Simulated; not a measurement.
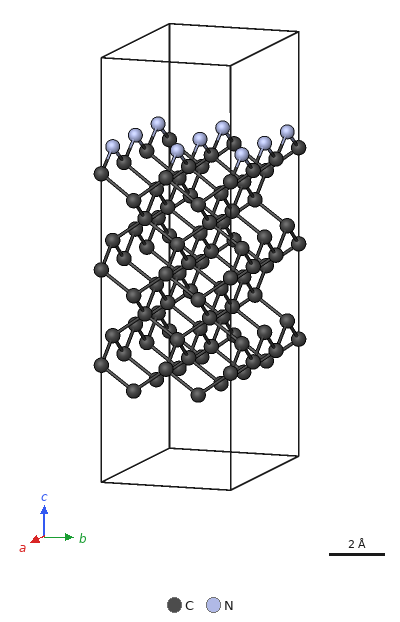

The structure as given in the input (ball-and-stick view of the 3 × 2 repeat of the cell, with the vacuum cut short, seen slightly off an axis). An atom can appear more than once, as a periodic image. Near neighbours in the periodic cell (some may lie outside the picture): C has 2 C at 1.54 Å; C has 4 C at 1.53 to 1.56 Å; C has 2 C at 1.56 Å and 2 N at 1.49 Å; N has 2 C at 1.49 Å.

# Single-point calculation of C$_{10}$N (part 1 of 3)

The run: single-point calculation of C$_{10}$N (slab, 11 atoms in the cell). Method and program: DFT, RPBE, plane waves, PAW, spin-polarised.

The structure derives from an entry of the Crystallography Open Database. Figures and captions count atoms from 1; the log counts them from 0 in places.

**The input**
```yaml
crystal:
  lattice:
    - [2.5129226041, 0.0, 0.0]
    - [0.0, 2.5129226041, 0.0]
    - [0.0, 0.0, 26.9960707628]
  atoms:
    - { symbol: C, position: [0.0, 0.5, 0.3148606356] }
    - { symbol: C, position: [0.0, 0.0, 0.347771066] }
    - { symbol: C, position: [0.5, 0.0, 0.3806814963] }
    - { symbol: C, position: [0.5, 0.5, 0.4135919267] }
    - { symbol: C, position: [0.0, 0.5, 0.4465023571] }
    - { symbol: C, position: [0.0, -6.49102e-05, 0.4794254804] }
    - { symbol: C, position: [0.5, -0.0001316435, 0.5122671928] }
    - { symbol: C, position: [0.5, 0.4998212095, 0.5453418728] }
    - { symbol: C, position: [0.0, 0.4997500415, 0.577847335] }
    - { symbol: C, position: [0.0, -0.0003098211, 0.612174516] }
    - { symbol: "N", position: [0.5, 0.9996696021, 0.6419179564], spin: 3.0 }
basis:
  ecutwfc: "450 eV"
kpoints:
  mp_grid: { grid: [11, 11, 1] }
hamiltonian:
  xc: rpbe
scf:
  occupations: { method: gaussian, width: 0.05 }
output:
  forces: true
  eigenvalues: true
magnetization:
  spin_polarized: true
efield:
  axis: 3
  dipole_correction: true
  ramp_width: 0.04
```

Run on 2 threads of Arm Neoverse V2, 24 GiB of memory available, shared host.

Run as:
```bash
dft run input.yaml --threads 2 --pin off --max-ram 5120MiB --backend cpu --events-out ev --progress --plain --runs-dir out
```

**The program's output**
```
Engine: dft, aarch64-unknown-linux-gnu
Pseudopotentials: kind: paw
Pseudopotential: C, paw, valence charge 4, recommended cutoff 420 eV (normal), C.paw
Pseudopotential: N, paw, valence charge 5, recommended cutoff 420 eV (normal), N.paw
Functional definition: RPBE
  parameter kappa = 0.804
  parameter beta = 0.06672455060314922
  exchange = rpbe_x(kappa = kappa, mu = beta*pi^2/3)
  correlation = pbe_c(beta = beta)
Crystal: 11 atoms, lattice volume = 170.474 Å³
Basis set: ecut = 450 eV, 3753 PW (Γ), exchange–correlation on 36×36×384 points (8 copies of the dense FFT grid, shifted against one another)
Bands: 35, of which v1, the nominal top of the filled ones, is band 23 counted from 1 (22 counted from 0)
Symmetry: 2 space group operations
k-points: 36 of 121 (time reversal used)
Non-local potential: C, projectors of the file, l = 0: 2, l = 1: 2, l = 2: 1
Non-local potential: N, projectors of the file, l = 0: 2, l = 1: 2, l = 2: 1
PAW form: soft (Blöchl's): semilocal exchange-correlation on the pseudo side does not see the compensation charge
PAW frozen core: C, regenerated for the run's functional, and the local potential with it (the file was generated under x = pbe(κ = 0.804, μ = 0.2195149727645171), c = pbe(β = 0.06672455060314922))
PAW frozen core: N, regenerated for the run's functional, and the local potential with it (the file was generated under x = pbe(κ = 0.804, μ = 0.2195149727645171), c = pbe(β = 0.06672455060314922))
PAW one-centre angular grid: C, 110 points (default); XC on 64 Gauss nodes
PAW one-centre angular grid: N, 110 points (default); XC on 64 Gauss nodes
Initial density: superposition of atomic densities (neutral atoms: chi_scale 0, normalization atom)
Starting moments: Σ|m| = 3 μB on 1 of 11 sites
Initial wavefunctions: pseudopotential atomic-orbital guess
Functional: x = rpbe, c = pbe(β = 0.06672455060314922)
```

Time and hardware: the run behind this (11 atoms in its input) took 56 s of wall time on 2 threads of Arm Neoverse V2. The machine was shared, so the time is rough. The program was a development build.
